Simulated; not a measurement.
# Relaxation around F on the O site in ZrO₂

F on the O site in ZrO₂, a crystal with space group P2₁/c: charge state +1, in a supercell of 96 atoms. The atoms were relaxed with r²SCAN.

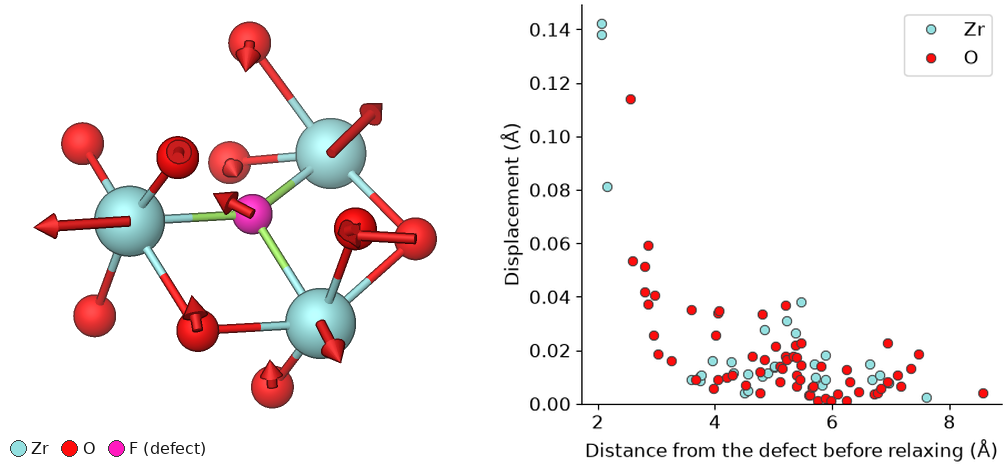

Left: the surroundings of the defect before relaxing, with arrows 11 times as long as the displacements. Right: how far each other atom moves.

The nearest neighbours of the F atom are three Zr. Their distance from it grows from 2.09 to 2.22 Å on average. The largest displacement of another atom is 0.14 Å; beyond 5.2 Å, half the shortest distance between a defect and its periodic image, no atom moves by more than 0.04 Å.

Cost of the run (relaxation of atoms, r2SCAN, Zr32O63F, 96 atoms, charge +1, k-mesh 1×1×1, cutoff 500 eV): 6 min of wall time on 4 threads of Arm Neoverse V2, shared host.
